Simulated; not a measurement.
Geometry relaxation of CH7BOSi (part 1 of 2)

The run: geometry relaxation of CH7BOSi. Method and program: RKS PBE-D4/def2-SVP.

The geometry: force-field start. Figures and captions count atoms from 1; the log counts them from 0 in places.

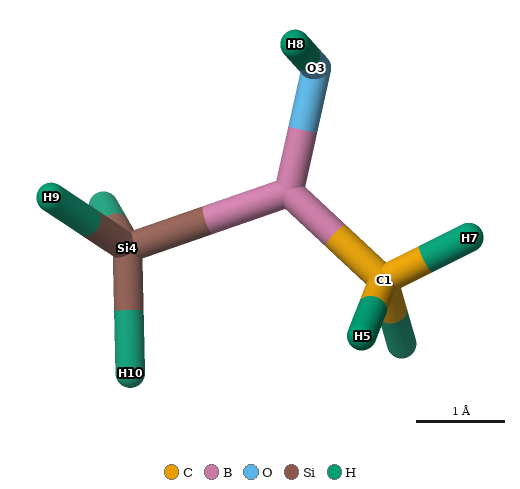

*The starting structure (stick view, seen at a tilt; atoms are numbered from 1 in the order of the input).*

### Input file
```yaml
crystal:
  periodic: [false, false, false]
  atoms:
    - {symbol: C, position_ang: [-1.020700, 1.017700, 0.379200]}
    - {symbol: B, position_ang: [-0.317600, -0.329400, 0.222300]}
    - {symbol: O, position_ang: [-0.824100, -1.499300, 0.934700]}
    - {symbol: Si, position_ang: [1.314800, -0.460400, -0.934200]}
    - {symbol: H, position_ang: [-0.368000, 1.817500, 0.751600]}
    - {symbol: H, position_ang: [-1.438900, 1.404700, -0.627900]}
    - {symbol: H, position_ang: [-1.902400, 0.956000, 1.064000]}
    - {symbol: H, position_ang: [-0.268800, -1.459100, 1.805800]}
    - {symbol: H, position_ang: [2.405400, -0.876200, -0.090900]}
    - {symbol: H, position_ang: [1.518400, 0.836400, -1.523700]}
    - {symbol: H, position_ang: [0.967500, -1.465000, -1.960200]}
basis:
  gaussian: {orbitals: def2-SVP}
hamiltonian: {xc: pbe, dispersion: d4}
relax: {f_tol: 0.03, max_steps: 200}
```

Machine: 2 threads of Intel Xeon @ 2.50GHz, 15 GiB of memory available, shared host.

Launched with:
```bash
dft run in.yaml --threads 2 --pin off --events-out ev --progress --plain --max-ram 4352MiB
```

### Log
```
Functional definition: PBE
  name "PBE"
  cite "Perdew, Burke & Ernzerhof, Phys. Rev. Lett. 77, 3865 (1996) doi:10.1103/PhysRevLett.77.3865"
  parent pbe
  parameter kappa = 0.804
  parameter beta = 0.06672455060314922
  exchange = pbe_x(kappa = kappa, mu = beta*pi^2/3)
  correlation = pbe_c(beta = beta)
1057 factors; their error is unknown
mean field evaluation 1: about -11727.8303 eV, gradient 6.6e1 eV
mean field evaluation 2: about -11699.8364 eV, gradient 1.3e2 eV
mean field evaluation 4: about -11737.3797 eV, gradient 8.7e0 eV
mean field evaluation 8: about -11737.5591 eV, gradient 1.4e-1 eV
mean field evaluation 16: about -11737.5046 eV, gradient 1.2e-4 eV
mean field -11737.50463051 eV, -431.3453392049 hartree, gradient 2.4e-5 eV, S^2 0.000000; 0 other end points of the search recorded, 0 dependent functions left out
the calculation of the forces begins
reference -11737.50466633 eV, -431.3453405213 hartree; 20, 20 occupied and 75, 75 virtual orbitals, 1057 factors
relax step   1: F+E_penalty+E_count = -11737.69458219 eV  Δ(F+E_penalty+E_count) = +0.000e0 eV  max|allowed force component| = 2.037e0 eV/Å  Δτ_max = 0.0000 Å  (27 SCF iters, accepted)
these checks for a lower state are left out or cut short: starts, cluster_reference, orbital_swaps, neighbouring_geometries, increment
1057 factors; their error is unknown
mean field -11737.89418529 eV, -431.3596550789 hartree, gradient 6.7e-6 eV, S^2 0.000000; 0 other end points of the search recorded, 0 dependent functions left out
[... from here on the field's lines of each further geometry are left out, up to the last ...]
relax step   2: F+E_penalty+E_count = -11738.08025485 eV  Δ(F+E_penalty+E_count) = -3.857e-1 eV  max|allowed force component| = 1.387e0 eV/Å  Δτ_max = 0.1608 Å  (28 SCF iters, accepted)
relax step   3: F+E_penalty+E_count = -11738.28648615 eV  Δ(F+E_penalty+E_count) = -2.062e-1 eV  max|allowed force component| = 1.174e0 eV/Å  Δτ_max = 0.1952 Å  (33 SCF iters, accepted)
relax step   4: F+E_penalty+E_count = -11738.55874962 eV  Δ(F+E_penalty+E_count) = -2.723e-1 eV  max|allowed force component| = 1.062e0 eV/Å  Δτ_max = 0.1950 Å  (33 SCF iters, accepted)
relax step   5: F+E_penalty+E_count = -11738.76621740 eV  Δ(F+E_penalty+E_count) = -2.075e-1 eV  max|allowed force component| = 4.807e-1 eV/Å  Δτ_max = 0.1999 Å  (32 SCF iters, accepted)
relax step   6: F+E_penalty+E_count = -11738.82032809 eV  Δ(F+E_penalty+E_count) = -5.411e-2 eV  max|allowed force component| = 1.376e-1 eV/Å  Δτ_max = 0.2000 Å  (33 SCF iters, accepted)
relax step   7: F+E_penalty+E_count = -11738.82150841 eV  Δ(F+E_penalty+E_count) = -1.180e-3 eV  max|allowed force component| = 1.883e-1 eV/Å  Δτ_max = 0.0560 Å  (27 SCF iters, accepted)
relax step   8: F+E_penalty+E_count = -11738.82448615 eV  Δ(F+E_penalty+E_count) = -2.978e-3 eV  max|allowed force component| = 1.970e-1 eV/Å  Δτ_max = 0.0989 Å  (28 SCF iters, accepted)
relax step   9: F+E_penalty+E_count = -11738.82974433 eV  Δ(F+E_penalty+E_count) = -5.258e-3 eV  max|allowed force component| = 7.730e-2 eV/Å  Δτ_max = 0.0259 Å  (28 SCF iters, accepted)
relax step  10: F+E_penalty+E_count = -11738.83281274 eV  Δ(F+E_penalty+E_count) = -3.068e-3 eV  max|allowed force component| = 2.165e-2 eV/Å  Δτ_max = 0.0756 Å  (28 SCF iters, accepted)
relax step  11: F+E_penalty+E_count = -11738.82989606 eV  Δ(F+E_penalty+E_count) = +2.917e-3 eV  max|allowed force component| = 2.295e-1 eV/Å  Δτ_max = 0.1957 Å  (25 SCF iters, rejected (line search))
relax step  12: F+E_penalty+E_count = -11738.83575539 eV  Δ(F+E_penalty+E_count) = -2.943e-3 eV  max|allowed force component| = 4.616e-2 eV/Å  Δτ_max = 0.0936 Å  (27 SCF iters, accepted)
relax step  13: F+E_penalty+E_count = -11738.83736848 eV  Δ(F+E_penalty+E_count) = -1.613e-3 eV  max|allowed force component| = 8.217e-2 eV/Å  Δτ_max = 0.0970 Å  (28 SCF iters, accepted)
relax step  14: F+E_penalty+E_count = -11738.83854284 eV  Δ(F+E_penalty+E_count) = -1.174e-3 eV  max|allowed force component| = 8.864e-2 eV/Å  Δτ_max = 0.0436 Å  (27 SCF iters, accepted)
relax step  15: F+E_penalty+E_count = -11738.84059151 eV  Δ(F+E_penalty+E_count) = -2.049e-3 eV  max|allowed force component| = 6.727e-2 eV/Å  Δτ_max = 0.0737 Å  (27 SCF iters, accepted)
relax step  16: F+E_penalty+E_count = -11738.84110855 eV  Δ(F+E_penalty+E_count) = -5.170e-4 eV  max|allowed force component| = 1.199e-1 eV/Å  Δτ_max = 0.1344 Å  (27 SCF iters, accepted)
relax step  17: F+E_penalty+E_count = -11738.84205059 eV  Δ(F+E_penalty+E_count) = -9.420e-4 eV  max|allowed force component| = 9.822e-2 eV/Å  Δτ_max = 0.0147 Å  (28 SCF iters, accepted)
the calculation of the forces begins
reference -11738.65693809 eV, -431.3876857275 hartree; 20, 20 occupied and 75, 75 virtual orbitals, 1057 factors
relax step  18: F+E_penalty+E_count = -11738.84355826 eV  Δ(F+E_penalty+E_count) = -1.508e-3 eV  max|allowed force component| = 1.083e-2 eV/Å  Δτ_max = 0.0243 Å  (28 SCF iters, accepted)
1057 factors; their error is unknown
mean field evaluation 160: about -11738.6569 eV, gradient 3.0e-5 eV
```

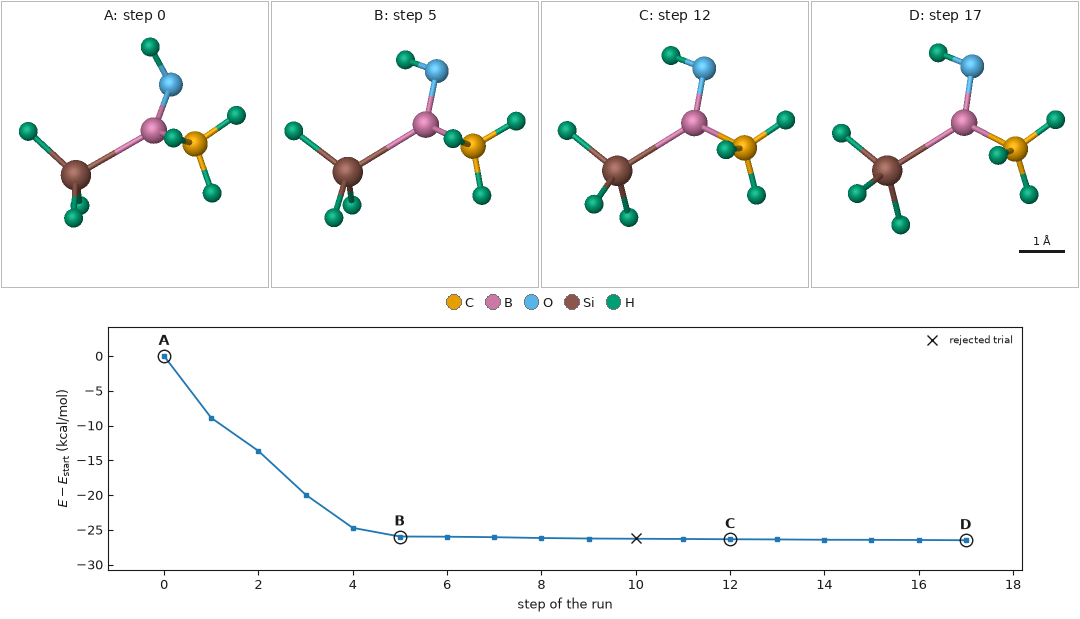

*Frames of the relaxation (ball-and-stick view, seen at a tilt) above the curves, on which the letters mark them (the first geometry is step 0 here and step 1 in the log).*

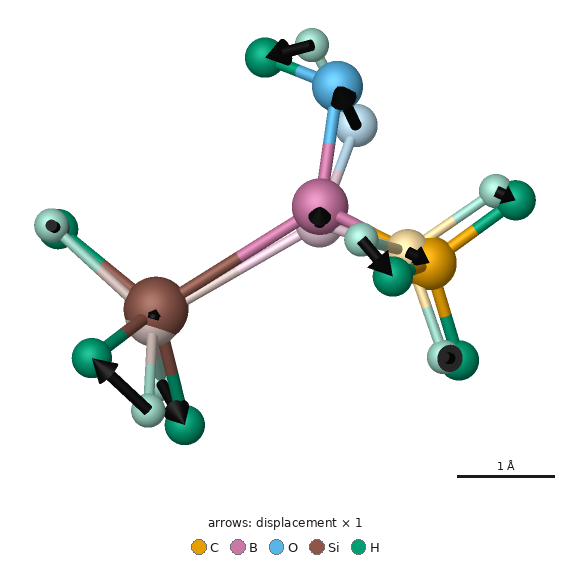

*Start (faint) and end (solid) with the displacements as black arrows, at true length (ball-and-stick view, seen at a tilt). The two geometries are laid on each other by the best rigid fit.*

The largest moves after the best rigid fit, 0.82 Å, are those of H9 and H10. By element the largest moves are H 0.82 Å, O 0.81 Å, B 0.28 Å, C 0.26 Å, Si 0.11 Å. Distances before and after: B2–O3 1.460 → 1.368 Å, Si4–H10 1.439 → 1.509 Å, O3–H8 1.034 → 0.975 Å, B2–Si4 2.005 → 2.054 Å. Among the angles that change: B2–O3–H8 101.2° → 113.0°, B2–Si4–H11 104.7° → 111.2°, H9–Si4–H10 113.1° → 107.4°. The energy falls by 26.5 kcal/mol in 17 geometry steps. Largest force component: 2 eV/Å at the start, 0.011 eV/Å at the end. The line search rejected the trial step at point 10 (counted from 0) and went back. (Atoms are counted from 1 in the order of the input.)

```
mean field -11738.65690199 eV, -431.3876844007 hartree, gradient 1.7e-5 eV, S^2 0.000000; 1 other end points of the search recorded, 0 dependent functions left out
the calculation of the forces begins
reference -11738.65693809 eV, -431.3876857275 hartree; 20, 20 occupied and 75, 75 virtual orbitals, 1057 factors
Total energy: -11738.84359436 eV, -431.3945452189 hartree
Atom 0 at    -1.263119     1.033785     0.282931 Å, force     0.006098     0.002218     0.002938 eV/Å
Atom 1 at    -0.273548    -0.176746     0.457747 Å, force     0.008544    -0.003665    -0.005789 eV/Å
Atom 2 at    -0.482457    -1.023276     1.511376 Å, force     0.001033    -0.001599     0.001878 eV/Å
Atom 3 at     1.282985    -0.489757    -0.845727 Å, force     0.002846    -0.004317     0.001818 eV/Å
Atom 4 at    -0.710361     1.990177     0.417268 Å, force     0.001642     0.000410     0.001096 eV/Å
Atom 5 at    -1.671206     1.075928    -0.749696 Å, force    -0.010834    -0.001980     0.002909 eV/Å
Atom 6 at    -2.103791     1.011838     1.005626 Å, force    -0.006891     0.002918    -0.005114 eV/Å
Atom 7 at     0.178353    -1.738306     1.561425 Å, force    -0.002297     0.001277     0.003457 eV/Å
Atom 8 at     2.193300    -1.605852    -0.377794 Å, force    -0.003075    -0.000123    -0.001229 eV/Å
Atom 9 at     2.136012     0.741871    -1.026401 Å, force     0.003098     0.003165     0.000455 eV/Å
Atom 10 at     0.779433    -0.876762    -2.216056 Å, force    -0.000164     0.001697    -0.002419 eV/Å
Dipole moment:     0.004795    -0.095881     0.108391 e Å
```

### Trajectory as extended XYZ (Å, eV, eV/Å), 18 frames, from step=1 to step=18
```
11
Properties=species:S:1:pos:R:3:forces:R:3 step=1 energy=-11737.69458
C    -1.0207    1.0177    0.3792   -2.0372   0.9211  -0.6278
B    -0.3176   -0.3294    0.2223   -0.4641  -1.8578   0.9517
O    -0.8241   -1.4993    0.9347    1.9705   1.6465   1.0890
Si    1.3148   -0.4604   -0.9342   -1.2626  -0.5308   0.1184
H    -0.3680    1.8175    0.7516    0.4255   0.3074  -0.0031
H    -1.4389    1.4047   -0.6279    0.6047  -0.3870   0.9292
H    -1.9024    0.9560    1.0640    0.1486   0.0390  -0.0901
H    -0.2688   -1.4591    1.8058   -1.2728  -0.4409  -1.7408
H     2.4054   -0.8762   -0.0909    1.1941  -0.3978   0.5299
H     1.5184    0.8364   -1.5237    0.4953   1.0944  -0.6569
H     0.9675   -1.4650   -1.9602    0.1980  -0.3941  -0.4994
11
Properties=species:S:1:pos:R:3:forces:R:3 step=2 energy=-11738.08026
C    -1.1109    1.0622    0.4255   -0.5688   0.4057  -0.3199
B    -0.3259   -0.2772    0.3044   -0.7366  -1.2096   0.2079
O    -0.8360   -1.4485    0.9519    1.3867   1.1953   0.9293
Si    1.2968   -0.4870   -0.9233   -0.0887   0.0473  -0.0250
H    -0.4504    1.8937    0.7472    0.1274   0.0499   0.0116
H    -1.4815    1.3944   -0.5874    0.1833  -0.1544   0.3306
H    -1.9896    1.0161    1.1080    0.1350  -0.0413  -0.0703
H    -0.2575   -1.5605    1.7692   -0.7633  -0.3432  -1.1212
H     2.4997   -0.9369   -0.1652    0.2961  -0.1197   0.1853
H     1.6518    0.7945   -1.6032    0.1162   0.2418  -0.1303
H     1.0691   -1.5078   -2.0065   -0.0872  -0.0717   0.0021
11
Properties=species:S:1:pos:R:3:forces:R:3 step=3 energy=-11738.28649
C    -1.1512    1.0834    0.4170   -0.1559  -0.0013  -0.3702
B    -0.3897   -0.2852    0.2974   -0.1116  -0.4096   0.5761
O    -0.8613   -1.3903    1.0301    1.1744   0.7839   0.8089
Si    1.2874   -0.4818   -0.8964    0.2258   0.0682  -0.1066
H    -0.4507    1.8982    0.7204   -0.0047  -0.1795   0.0153
H    -1.5021    1.4037   -0.5882   -0.0870   0.0951  -0.0517
H    -2.0152    1.0574    1.1112    0.0238  -0.0056  -0.0105
H    -0.1334   -1.6659    1.6615   -0.7821  -0.2870  -1.0799
H     2.5213   -0.9583   -0.1473   -0.1378   0.0131   0.0290
H     1.7046    0.7980   -1.6048   -0.1026  -0.1236   0.1165
H     1.0560   -1.5163   -1.9800   -0.0423   0.0464   0.0731
11
Properties=species:S:1:pos:R:3:forces:R:3 step=4 energy=-11738.55875
C    -1.1644    1.0897    0.3898   -0.0207  -0.1334  -0.2486
B    -0.3897   -0.2797    0.3335   -0.1411   0.0084   0.3354
O    -0.8504   -1.3134    1.1428    0.3301   1.0619  -0.0529
Si    1.2885   -0.4781   -0.8737    0.0428  -0.0415   0.0435
H    -0.4475    1.8876    0.7004   -0.0508  -0.1201   0.0202
H    -1.5105    1.4082   -0.6135   -0.0909   0.0895  -0.1006
H    -2.0184    1.0705    1.0938   -0.0500   0.0387  -0.0032
H    -0.0758   -1.7658    1.5042    0.1665  -0.8568  -0.1639
H     2.5135   -0.9651   -0.1177   -0.0987   0.0205  -0.0237
H     1.6916    0.8006   -1.5868   -0.0903  -0.1108   0.1329
H     1.0288   -1.5116   -1.9521    0.0030   0.0436   0.0609
```

The run behind this (11 atoms in its input) took 33 s on 2 threads of Intel Xeon Platinum 8259CL. The machine was shared, so the time is rough. The program was a development build.
